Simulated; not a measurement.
# Angle-resolved view of trilayer YCl, part 2 of 4

How far below the vacuum do the levels of trilayer YCl lie, and where along the normal do they sit?

DFT, r2SCAN, plane-wave PAW, default files, scalar-relativistic.

So far. Step 2 (The crystal that the slab is cut from): At the Fermi level the DOS is 15.60 states/eV a cell, and on the broadened curves Y 4d holds 86 % of the total there.

## Step 3: Relaxing the atoms

System of this step: YCl. The cell holds 12 atoms: 6 Cl and 6 Y. Its edges and angles: a = 3.752 Å, b = 3.752 Å, c = 39.499 Å, α = 90.0°, β = 90.0°, γ = 120.0°. It derives from YCl. How the cell was made: sheets cut from a layered crystal; 3 sheets. Regions: L1, 1 atom (1 Cl); L2, 1 atom (1 Y); L3, 1 atom (1 Y); mid, 2 atoms (2 Y); rest, 7 atoms (5 Cl and 2 Y). Vacuum lies along c.

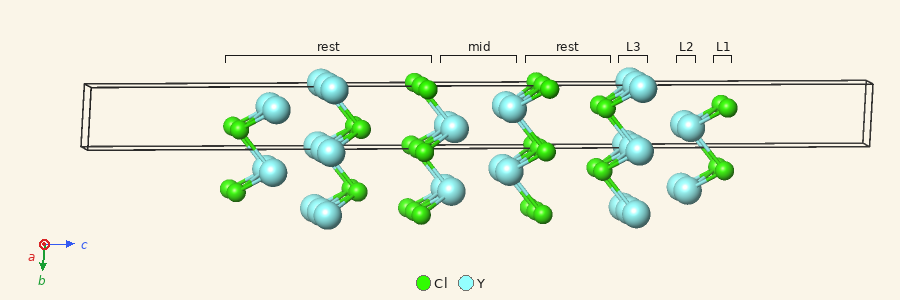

The cell of this step (chlorine green, yttrium light teal). Bonds to atoms that aren't drawn are left out. 2×2×1 cells are drawn. Some periodic images of atoms are drawn too.

The cut or typed positions aren't at rest, and spectra shift with geometry, so the relaxation comes first. A dispersion term is on, which sets the spacing of the sheets.

Input file input.yaml:

```yaml
crystal:
  lattice:
    - [3.7523, 0.0, 0.0]
    - [-1.87615, 3.249587123, 0.0]
    - [0.0, 0.0, 39.499085]
  atoms:
    - { symbol: Cl, position: [0.666666667, 0.333333333, 0.810122184] }
    - { symbol: "Y", position: [0.333333333, 0.666666667, 0.76724026] }
    - { symbol: "Y", position: [0.0, 0.0, 0.697327463] }
    - { symbol: Cl, position: [0.666666667, 0.333333333, 0.65444554] }
    - { symbol: Cl, position: [0.0, 0.0, 0.577838322] }
    - { symbol: "Y", position: [0.666666667, 0.333333333, 0.534956398] }
    - { symbol: "Y", position: [0.333333333, 0.666666667, 0.465043602] }
    - { symbol: Cl, position: [0.0, 0.0, 0.422161678] }
    - { symbol: Cl, position: [0.333333333, 0.666666667, 0.34555446] }
    - { symbol: "Y", position: [0.0, 0.0, 0.302672537] }
    - { symbol: "Y", position: [0.666666667, 0.333333333, 0.23275974] }
    - { symbol: Cl, position: [0.333333333, 0.666666667, 0.189877816] }
kpoints:
  mp_grid: { grid: [6, 6, 1] }
scf:
  occupations: { method: fermi_dirac, width: 0.02 }
  n_extra_bands: 11
hamiltonian:
  xc: r2scan
  pseudopotentials: { kind: paw }
  dispersion: d3bj
output:
  forces: true
  write_potential: true
  volumetric_format: []
relax:
  f_tol: 0.03
  max_steps: 45
  cell: { fix: [c, alpha, beta] }
```

Started as:

```sh
dft run input.yaml --threads 4 --pin off --max-ram 12288MiB --backend cpu --events-out ev --progress --plain --runs-dir out
```

Numbers of over 12 decimals in the logs are rounded to 6 here.

What it wrote:

```text
Warning: the engine holds no damping parameters fitted to this dispersion correction and functional, so the run takes those fitted to r2scan beside the three-body term, which d3bj leaves out (hamiltonian.dispersion, under Limitations)
[...]
Crystal: 12 atoms, lattice volume = 481.629 Å³
Basis set: ecut = 500 eV, 12145 PW (Γ), exchange–correlation on 120×120×1200 points (64 copies of the dense FFT grid, shifted against one another)
Bands: 65, of which v1, the nominal top of the filled ones, is band 54 counted from 1 (53 counted from 0)
Symmetry: 12 space group operations
[...]
k-points: 7 of 36
[...]
SCF iter   1: F=—  HF=-29680.924680 eV  |F-HF|=—  |Δ(HF+E_count)|=         —  Δρ=4.64e-3  dr2=5.96e-1  dr2_τ=5.41e-2  ethr=1.77e-3  ⟨swp⟩=9.0  Hψ=1903  notcnv=0
[...]
SCF iter  18: F=-29681.127028 eV  HF=-29681.127028 eV  |F-HF|=5.42e-9  |Δ(HF+E_count)|=   1.68e-8  Δρ=1.00e-6  dr2=1.76e-8  dr2_τ=1.40e-10  ethr=9.26e-11  ⟨swp⟩=8.3  Hψ=3007  notcnv=0
SCF 1 converged in 18 iterations: F = -29681.127028 eV  dr2 = 1.76e-8
[...]
relax step   1: F+E_penalty+E_count = -29681.12702828 eV  Δ(F+E_penalty+E_count) = +0.000e0 eV  max|allowed force component| = 2.001e-1 eV/Å  Δτ_max = 0.0000 Å  P = +0.507 GPa  Ω = 481.629 Å³  fix = [c, alpha, beta]  reactions: c +1.238 GPa  (18 SCF iters, dr2 threshold 1.00e-7 eV, accepted)
Crystal: 12 atoms, lattice volume = 484.005 Å³
Basis set: ecut = 500 eV, 12169 PW (Γ), exchange–correlation on 120×120×1200 points (64 copies of the dense FFT grid, shifted against one another)
[...]
iter 1 solved again at ethr=7.36e-4 eV; its pass at ethr=3.10e-3 eV (dr2=7.94e-1 eV) is discarded
[...]
SCF iter  11: F=-29680.709919 eV  HF=-29680.709919 eV  |F-HF|=3.10e-9  |Δ(HF+E_count)|=   4.00e-8  Δρ=6.09e-6  dr2=3.43e-7  dr2_τ=7.84e-9  ethr=1.11e-9  ⟨swp⟩=9.1  Hψ=3277  notcnv=0
SCF 2 converged in 11 iterations: F = -29680.709919 eV  dr2 = 3.43e-7
relax step   2: F+E_penalty+E_count = -29680.70991910 eV  Δ(F+E_penalty+E_count) = +4.171e-1 eV  max|allowed force component| = 9.563e-1 eV/Å  Δτ_max = 0.1949 Å  P = -0.827 GPa  Ω = 484.005 Å³  energy of the carried Pulay correction = -2.591e-4 eV  fix = [c, alpha, beta]  (11 SCF iters, dr2 threshold 1.20e-6 eV, rejected (line search))
Crystal: 12 atoms, lattice volume = 479.164 Å³
[...]
SCF iter  19: F=-29681.176558 eV  HF=-29681.176558 eV  |F-HF|=3.13e-10  |Δ(HF+E_count)|=  8.00e-11  Δρ=9.77e-8  dr2=6.06e-11  dr2_τ=8.72e-13  ethr=1.00e-12  ⟨swp⟩=6.0  Hψ=2296  notcnv=0
SCF 3 converged in 19 iterations: F = -29681.176558 eV  dr2 = 6.06e-11
relax step   3: F+E_penalty+E_count = -29681.17655766 eV  Δ(F+E_penalty+E_count) = -4.953e-2 eV  max|allowed force component| = 6.589e-2 eV/Å  Δτ_max = 0.0927 Å  P = -0.090 GPa  Ω = 479.164 Å³  energy of the carried Pulay correction = +2.701e-4 eV  fix = [c, alpha, beta]  reactions: c +0.094 GPa  (19 SCF iters, accepted)
[...]
relax step   4: F+E_penalty+E_count = -29681.18106290 eV  Δ(F+E_penalty+E_count) = -4.505e-3 eV  max|allowed force component| = 3.300e-2 eV/Å  Δτ_max = 0.0336 Å  P = -0.029 GPa  Ω = 476.806 Å³  energy of the carried Pulay correction = +5.300e-4 eV  fix = [c, alpha, beta]  reactions: c +0.115 GPa  (13 SCF iters, dr2 threshold 2.71e-7 eV, accepted)
[...]
relax step   5: F+E_penalty+E_count = -29681.18415944 eV  Δ(F+E_penalty+E_count) = -3.097e-3 eV  max|allowed force component| = 3.510e-2 eV/Å  Δτ_max = 0.0612 Å  P = +0.025 GPa  Ω = 473.651 Å³  energy of the carried Pulay correction = +8.794e-4 eV  fix = [c, alpha, beta]  reactions: c +0.055 GPa  (15 SCF iters, dr2 threshold 6.81e-8 eV, accepted)
[...]
relax step   6: F+E_penalty+E_count = -29681.18483371 eV  Δ(F+E_penalty+E_count) = -6.743e-4 eV  max|allowed force component| = 1.523e-2 eV/Å  Δτ_max = 0.0318 Å  P = +0.018 GPa  Ω = 473.934 Å³  energy of the carried Pulay correction = +8.480e-4 eV  fix = [c, alpha, beta]  reactions: c +0.052 GPa  (11 SCF iters, dr2 threshold 7.70e-8 eV, accepted)
[...]
SCF iter   1: F=—  HF=-29681.184148 eV  |F-HF|=—  |Δ(HF+E_count)|=         —  Δρ=2.01e-5  dr2=3.25e-7  dr2_τ=1.47e-6  ethr=5.73e-7  ⟨swp⟩=4.7  Hψ=3258  notcnv=0  defer=2
eigensolver tolerance schedule: the retry pair's looser diagonalisation over-reported the residual by 1901.16 of it (diagonalisation noise at 0.54 of the residual, at the tolerance the schedule requests for it); recorded, not acted on — ethr = c·dr2/N_el stays at c = 1.0e-1
[...]
SCF iter   2: F=—  HF=-29681.184088 eV  |F-HF|=—  |Δ(HF+E_count)|=   6.07e-5  Δρ=2.58e-6  dr2=5.95e-8  dr2_τ=2.39e-9  ethr=3.01e-10  ⟨swp⟩=3.6  Hψ=1124  notcnv=0
[...]
SCF iter  10: F=-29681.184088 eV  HF=-29681.184088 eV  |F-HF|=1.16e-10  |Δ(HF+E_count)|=  1.71e-10  Δρ=4.03e-8  dr2=9.18e-11  dr2_τ=3.09e-13  ethr=1.00e-12  ⟨swp⟩=7.7  Hψ=2103  notcnv=0
SCF 7 converged in 10 iterations: F = -29681.184088 eV  dr2 = 9.18e-11
relax step   7: F+E_penalty+E_count = -29681.18408769 eV  Δ(F+E_penalty+E_count) = +7.460e-4 eV  max|allowed force component| = 1.519e-2 eV/Å  Δτ_max = 0.0000 Å  P = +0.017 GPa  Ω = 473.934 Å³  fix = [c, alpha, beta]  reactions: c +0.052 GPa  stress off target by 1.04e-5 GPa on what of the cell is left free  SCF on the basis re-selected at this cell (its energy is not comparable with the rows above)  (10 SCF iters)
basis re-selected at this cell: Δ(F+E_penalty+E_count) = +7.460e-4 eV, ΔP = -0.001 GPa vs the last step (what re-selecting the basis moved, of the pressure what is left beyond the Pulay correction that the steps carried, after the strain that the cell walked since its last selection, with what the two solves' SCF thresholds leave and, on support functions, any second-order correction that the steps lacked; it is no m [...]
WARN: The output density's exchange-correlation potential varies sharply where the density is thin. Do not read a vacuum level from v_tot or v_xc, or from such a field of the output density. On a cell that repeats whose density bears no net charge and no dipole along the vacuum's axis use v_es (v_loc + v_h of the components); under efield.dipole_correction with no amplitude use v_es + v_field, which holds any externa [...]
SCF converged after 10 iterations
Free energy (F): -29681.184088 eV
[...]
Internal energy: -29681.122898 eV  (E = F + TS)
E sigma→0 (E₀):  -29681.153493 eV
Entropy (-TS):   -0.061190 eV (-5.099 meV/atom)
Fermi energy:    3.923947 eV
[...]
--- Forces (eV/Å), atoms counted from 1 ---
  atom   1  Cl    -0.00000000    -0.00000000    -0.00237296
  atom   2  Y     -0.00000000    -0.00000000     0.00842339
  atom   3  Y      0.00000000     0.00000000     0.00910371
  atom   4  Cl     0.00000000     0.00000000    -0.01402914
  atom   5  Cl    -0.00000000    -0.00000000     0.01518812
  atom   6  Y     -0.00000000    -0.00000000    -0.00413114
  atom   7  Y      0.00000000     0.00000000     0.00413114
  atom   8  Cl     0.00000000     0.00000000    -0.01518812
  atom   9  Cl    -0.00000000    -0.00000000     0.01402914
  atom  10  Y     -0.00000000    -0.00000000    -0.00910371
  atom  11  Y      0.00000000     0.00000000    -0.00842339
  atom  12  Cl     0.00000000     0.00000000     0.00237296
  max |Σ_I F_I| component: 2.78e-17 eV/Å
--- Stress (GPa, compression-positive) ---
        0.000010       0.000000       0.000000
       -0.000000       0.000010      -0.000000
        0.000000      -0.000000       0.051506
  P = ⅓ Tr σ = 0.0172 GPa (0.172 kbar)
--- Band table (eV; the first three rows and the last of 7) ---
  k-point 0: bands = [... 50 lower, 1.9060, 3.6556, 3.7519, 3.8622, 5.9103, 5.9103, 5.9177, 5.9258, ... 7 higher]
  k-point 1: bands = [... 50 lower, 2.0959, 3.8332, 3.8408, 3.8527, 5.1541, 5.1689, 5.1792, 5.9727, ... 7 higher]
  k-point 2: bands = [... 50 lower, 2.6604, 3.8329, 3.8729, 3.9106, 4.2313, 4.2502, 4.2664, 5.4533, ... 7 higher]
  k-point 6: bands = [... 50 lower, 3.5363, 3.8948, 3.8948, 3.8967, 3.8967, 3.8993, 3.8994, 6.5157, ... 7 higher]
--- Relaxed structure (6 steps of the walk, 5 accepted, 1 SCFs on fresh bases) ---
  F+E_penalty+E_count = -29681.18408769 eV   max|allowed force component| = 1.519e-2 eV/Å   (the final SCF, on the basis selected at the relaxed cell)
  cell:  # Å, volume = 473.9340 Å³
    - [3.722203, 0.0, 0]
    - [-1.861102, 3.223523, 0]
    - [0, 0, 39.499085]
  atoms:
    - { symbol: Cl, position: [0.666667, 0.333333, 0.815524] }
    - { symbol: Y, position: [0.333333, 0.666667, 0.771337] }
    - { symbol: Y, position: [0, 0, 0.699363] }
    - { symbol: Cl, position: [0.666667, 0.333333, 0.655435] }
    - { symbol: Cl, position: [0, 0, 0.579846] }
    - { symbol: Y, position: [0.666667, 0.333333, 0.535954] }
    - { symbol: Y, position: [0.333333, 0.666667, 0.464046] }
    - { symbol: Cl, position: [0, 0, 0.420154] }
    - { symbol: Cl, position: [0.333333, 0.666667, 0.344565] }
    - { symbol: Y, position: [0, 0, 0.300637] }
    - { symbol: Y, position: [0.666667, 0.333333, 0.228663] }
    - { symbol: Cl, position: [0.333333, 0.666667, 0.184476] }
```

Elapsed: 48 s, on 4 threads of AMD EPYC 9R14 (Zen 4), shared host; peak memory 2.3 GiB.

The steps of the relaxation:

| step | energy less that of the first step (eV) | largest force component (eV/Å) | pressure (GPa) | volume (Å³) |
| --- | --- | --- | --- | --- |
| 1 | 0.0000 | 0.2001 | 0.51 | 481.63 |
| 2 | 0.4171 | 0.9563 | -0.83 | 484.01 |
| 3 | -0.0495 | 0.0659 | -0.09 | 479.16 |
| 4 | -0.0540 | 0.0330 | -0.03 | 476.81 |
| 5 | -0.0571 | 0.0351 | 0.02 | 473.65 |
| 6 | -0.0578 | 0.0152 | 0.02 | 473.93 |
| 7* | -0.0571 | 0.0152 | 0.02 | 473.93 |

Relaxation steps marked * repeat the geometry before them on a plane-wave basis chosen anew for their cell, so energy and pressure can jump there. Relaxation step 2 was tried and not accepted.

The run keeps the 12 symmetry operations that it works with, so distortions that break them were not tested.

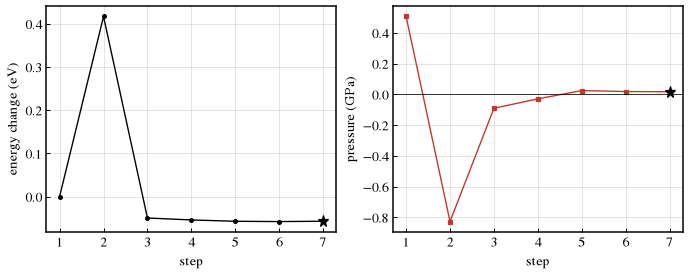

Energy and pressure along the relaxation. Stars mark steps on a basis chosen anew.

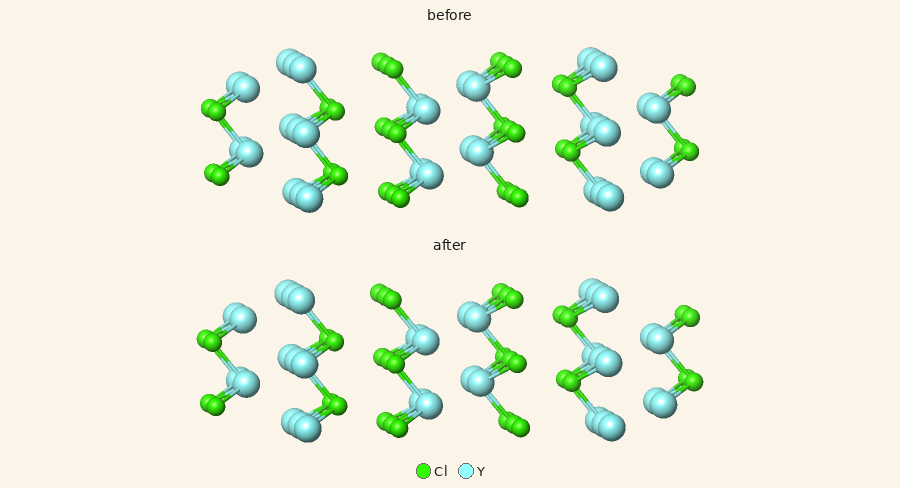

The structure before and after the relaxation, drawn at the same scale. Bonds to atoms that aren't drawn are left out.

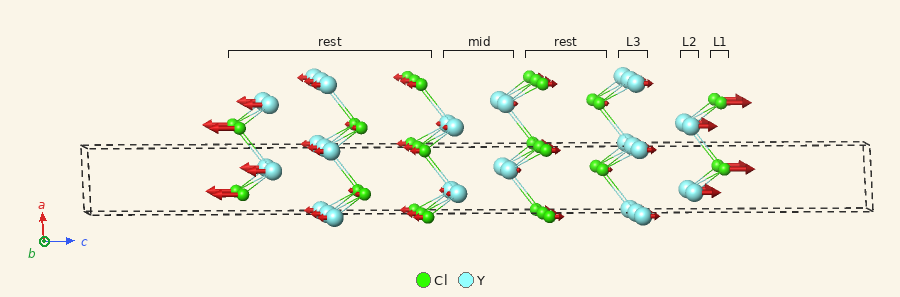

Displacements in the relaxation, exaggerated, measured against the changing cell; the longest in the cell stands for 0.21 Å. Bonds to atoms that aren't drawn are left out. 2×2×1 cells are drawn. Some periodic images of atoms are drawn too.

| cell as run | before | after | change |
| --- | --- | --- | --- |
| a (Å) | 3.752 | 3.722 | -0.8 % |
| b (Å) | 3.752 | 3.722 | -0.8 % |

The atoms that moved most (Å, along periodic axes as changes of fractional coordinates times the final cell, across vacuum about the mean position):

| atom | dx | dy | dz | length |
| --- | --- | --- | --- | --- |
| Cl1 | 0.000 | 0.000 | 0.213 | 0.213 |
| Cl12 | 0.000 | 0.000 | -0.213 | 0.213 |
| Y11 | 0.000 | 0.000 | -0.162 | 0.162 |
| Y2 | 0.000 | 0.000 | 0.162 | 0.162 |
| Y3 | 0.000 | 0.000 | 0.080 | 0.080 |
| Y10 | 0.000 | 0.000 | -0.080 | 0.080 |
| Cl8 | 0.000 | 0.000 | -0.079 | 0.079 |
| Cl5 | 0.000 | 0.000 | 0.079 | 0.079 |

Numbers from this step:

| Property | Result |
| --- | --- |
| free energy | -29681.1841 eV |
| energy at zero smearing | -29681.1535 eV |
| smearing term TS | 0.06119 eV |
| Fermi energy | 3.924 eV |
| pressure | 0.01718 GPa |
| work function, upper face | 4.751 eV |
| work function, lower face | 4.751 eV |

The relaxation ends with a largest force component of 0.015 eV/Å.

## Step 4: Bands by layer

This is the main run. States are solved along the surface zone's path and weighed by where they lie along the normal, since photoemission sees the top layers.

Input file input.yaml:

```yaml
crystal:
  lattice:
    - [3.7222033171, 0.0, 0.0]
    - [-1.8611016586, 3.2235226307, 0.0]
    - [0.0, 0.0, 39.499085]
  atoms:
    - { symbol: Cl, position: [0.6666666667, 0.3333333333, 0.8155244876] }
    - { symbol: "Y", position: [0.3333333333, 0.6666666667, 0.7713367961] }
    - { symbol: "Y", position: [0.0, 0.0, 0.699363305] }
    - { symbol: Cl, position: [0.6666666667, 0.3333333333, 0.6554350841] }
    - { symbol: Cl, position: [0.0, 0.0, 0.5798460042] }
    - { symbol: "Y", position: [0.6666666667, 0.3333333333, 0.5359540764] }
    - { symbol: "Y", position: [0.3333333333, 0.6666666667, 0.4640459236] }
    - { symbol: Cl, position: [0.0, 0.0, 0.4201539958] }
    - { symbol: Cl, position: [0.3333333333, 0.6666666667, 0.3445649159] }
    - { symbol: "Y", position: [0.0, 0.0, 0.300636695] }
    - { symbol: "Y", position: [0.6666666667, 0.3333333333, 0.2286632039] }
    - { symbol: Cl, position: [0.3333333333, 0.6666666667, 0.1844755124] }
kpoints:
  mp_grid: { grid: [12, 12, 1] }
scf:
  occupations: { method: fermi_dirac, width: 0.02 }
  n_extra_bands: 18
hamiltonian:
  xc: r2scan
  pseudopotentials: { kind: paw }
output:
  forces: true
  write_potential: true
  volumetric_format: []
  efg: { contact_densities: true }
  dos:
    projected: true
    de: 0.05
    e_range: [-30, 12]
    method: { smearing: { sigma: 0.12, scheme: gaussian } }
  eigenstates:
    kpoints:
      - [0.33333333, 0.33333333, 0.0]
      - [0.3125, 0.3125, 0.0]
      - [0.29166667, 0.29166667, 0.0]
      - [0.27083333, 0.27083333, 0.0]
      - [0.25, 0.25, 0.0]
      - [0.22916667, 0.22916667, 0.0]
      # [... 30 more points ...]
      - [0.375, 0.25, 0.0]
      - [0.35416667, 0.29166667, 0.0]
    e_range: [-8.0, 6.0]
    unfold:
      supercell_matrix: [[1, 0, 0], [0, 1, 0], [0, 0, 1]]
      layers:
        axis: 3
        edges: [0.083208, 0.26465, 0.419825, 0.580175, 0.735349, 0.916791]
```

What it wrote:

```text
[...]
Crystal: 12 atoms, lattice volume = 473.934 Å³
Basis set: ecut = 500 eV, 12025 PW (Γ), exchange–correlation on 120×120×1200 points (64 copies of the dense FFT grid, shifted against one another)
Bands: 72, of which v1, the nominal top of the filled ones, is band 54 counted from 1 (53 counted from 0)
Symmetry: 12 space group operations
[...]
k-points: 19 of 144
[...]
SCF iter   1: F=—  HF=-29679.628304 eV  |F-HF|=—  |Δ(HF+E_count)|=         —  Δρ=4.77e-3  dr2=5.99e-1  dr2_τ=5.32e-2  ethr=1.77e-3  ⟨swp⟩=7.0  Hψ=5704  notcnv=0  defer=54
[...]
SCF iter  13: F=-29679.829707 eV  HF=-29679.829707 eV  |F-HF|=9.45e-9  |Δ(HF+E_count)|=   7.76e-8  Δρ=1.16e-6  dr2=7.72e-9  dr2_τ=6.00e-10  ethr=9.26e-11  ⟨swp⟩=21.1  Hψ=10721  notcnv=0
SCF 1 converged in 13 iterations: F = -29679.829707 eV  dr2 = 7.72e-9
[...]
NSCF: frozen V_eff on 38 k-points
[...]
SCF converged after 13 iterations
Free energy (F): -29679.829707 eV
[...]
Internal energy: -29679.777874 eV  (E = F + TS)
E sigma→0 (E₀):  -29679.803790 eV
Entropy (-TS):   -0.051833 eV (-4.319 meV/atom)
Fermi energy:    3.934226 eV
[...]
--- Forces (eV/Å), atoms counted from 1 ---
  atom   1  Cl    -0.00000000    -0.00000000     0.03344682
  atom   2  Y     -0.00000000     0.00000000     0.03969013
  atom   3  Y      0.00000000    -0.00000000     0.01437150
  atom   4  Cl     0.00000000    -0.00000000    -0.02229869
  atom   5  Cl    -0.00000000     0.00000000     0.02444170
  atom   6  Y     -0.00000000     0.00000000    -0.00398913
  atom   7  Y      0.00000000    -0.00000000     0.00398913
  atom   8  Cl     0.00000000     0.00000000    -0.02444170
  atom   9  Cl    -0.00000000     0.00000000     0.02229869
  atom  10  Y     -0.00000000     0.00000000    -0.01437150
  atom  11  Y      0.00000000    -0.00000000    -0.03969013
  atom  12  Cl     0.00000000     0.00000000    -0.03344682
  max |Σ_I F_I| component: 2.78e-17 eV/Å
[...]
atom   1  Cl V_zz =    -0.073652   η = 0.0000   by run symmetry: allowed
            electrostatic potential = -1771.629505 V   contact ρ = 24060.708552 e/Å³
  atom   2  Y  V_zz =    -4.165099   η = 0.0000   by run symmetry: allowed
            electrostatic potential = -5707.536233 V   contact ρ = 443564.044727 e/Å³
  atom   3  Y  V_zz =    -4.139742   η = 0.0000   by run symmetry: allowed
            electrostatic potential = -5707.546202 V   contact ρ = 443563.921041 e/Å³
  atom   4  Cl V_zz =    -0.248845   η = 0.0000   by run symmetry: allowed
            electrostatic potential = -1771.595989 V   contact ρ = 24060.866570 e/Å³
  atom   5  Cl V_zz =    -0.256136   η = 0.0000   by run symmetry: allowed
            electrostatic potential = -1771.589343 V   contact ρ = 24060.866482 e/Å³
  atom   6  Y  V_zz =    -4.095789   η = 0.0000   by run symmetry: allowed
            electrostatic potential = -5707.549446 V   contact ρ = 443563.897400 e/Å³
  atom   7  Y  V_zz =    -4.095789   η = 0.0000   by run symmetry: allowed
            electrostatic potential = -5707.549446 V   contact ρ = 443563.897400 e/Å³
  atom   8  Cl V_zz =    -0.256136   η = 0.0000   by run symmetry: allowed
            electrostatic potential = -1771.589343 V   contact ρ = 24060.866482 e/Å³
  atom   9  Cl V_zz =    -0.248845   η = 0.0000   by run symmetry: allowed
            electrostatic potential = -1771.595989 V   contact ρ = 24060.866570 e/Å³
  atom  10  Y  V_zz =    -4.139742   η = 0.0000   by run symmetry: allowed
            electrostatic potential = -5707.546202 V   contact ρ = 443563.921041 e/Å³
  atom  11  Y  V_zz =    -4.165099   η = 0.0000   by run symmetry: allowed
            electrostatic potential = -5707.536233 V   contact ρ = 443564.044727 e/Å³
  atom  12  Cl V_zz =    -0.073652   η = 0.0000   by run symmetry: allowed
            electrostatic potential = -1771.629505 V   contact ρ = 24060.708552 e/Å³
--- Band table (eV; the first three rows and the last of 19) ---
  k-point 0: bands = [... 50 lower, 1.9100, 3.6584, 3.7543, 3.8651, 5.9117, 5.9117, 5.9180, 5.9268, ... 14 higher]
  k-point 1: bands = [... 50 lower, 1.9662, 3.7195, 3.7852, 3.8622, 5.6608, 5.6763, 5.6877, 5.9663, ... 14 higher]
  k-point 2: bands = [... 50 lower, 2.1003, 3.8360, 3.8433, 3.8557, 5.1563, 5.1707, 5.1814, 5.9733, ... 14 higher]
  k-point 18: bands = [... 50 lower, 3.5395, 3.8998, 3.8998, 3.9011, 3.9011, 3.9042, 3.9042, 6.5193, ... 14 higher]
```

The job ended after 29 s (4 threads; peak memory 2.7 GiB).

Numbers from this step:

```yaml
free_energy: -29679.8297 eV
energy_at_zero_smearing: -29679.8038 eV
smearing_term_ts: 0.05183 eV
fermi_energy: 3.934 eV
share_of_occupied_states_in_no_projected_shell: 0.0081 of the occupied states in the window
dos_at_the_fermi_level: 27.31 states/eV/cell
work_function_upper_face: 4.740 eV
work_function_lower_face: 4.740 eV
```

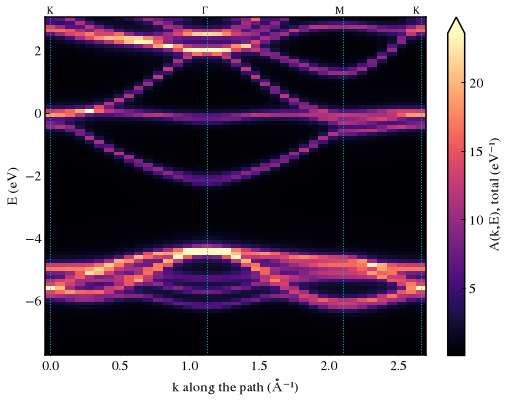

A(k,E), total over k along the path and E. Zero: Fermi level.

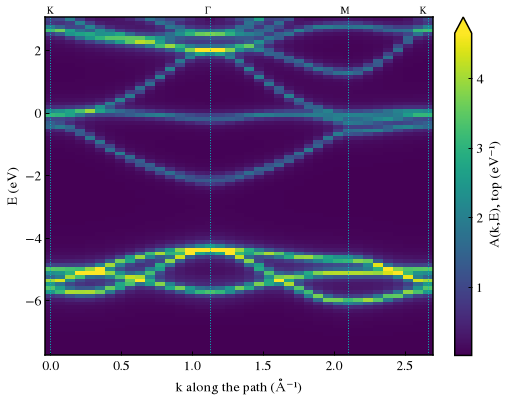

A(k,E), top over k along the path and E. Zero: Fermi level.

(Part 2 of 4 ends here.)

[Logs are printed without paths, hosts, clocks, repeated set-up lines and the standing remarks that a program may print on its own settings, such as how far it seeks lower states.]

[Hosts, paths, dates, database ids (printed as entryN), source tags and the programs' standing remarks are cut or masked in the printed files.]

[Maps of the electrostatic potential energy from the program leave out the sawtooth potential of an applied field or a dipole correction, so their vacuum need not be flat; work functions include it.]
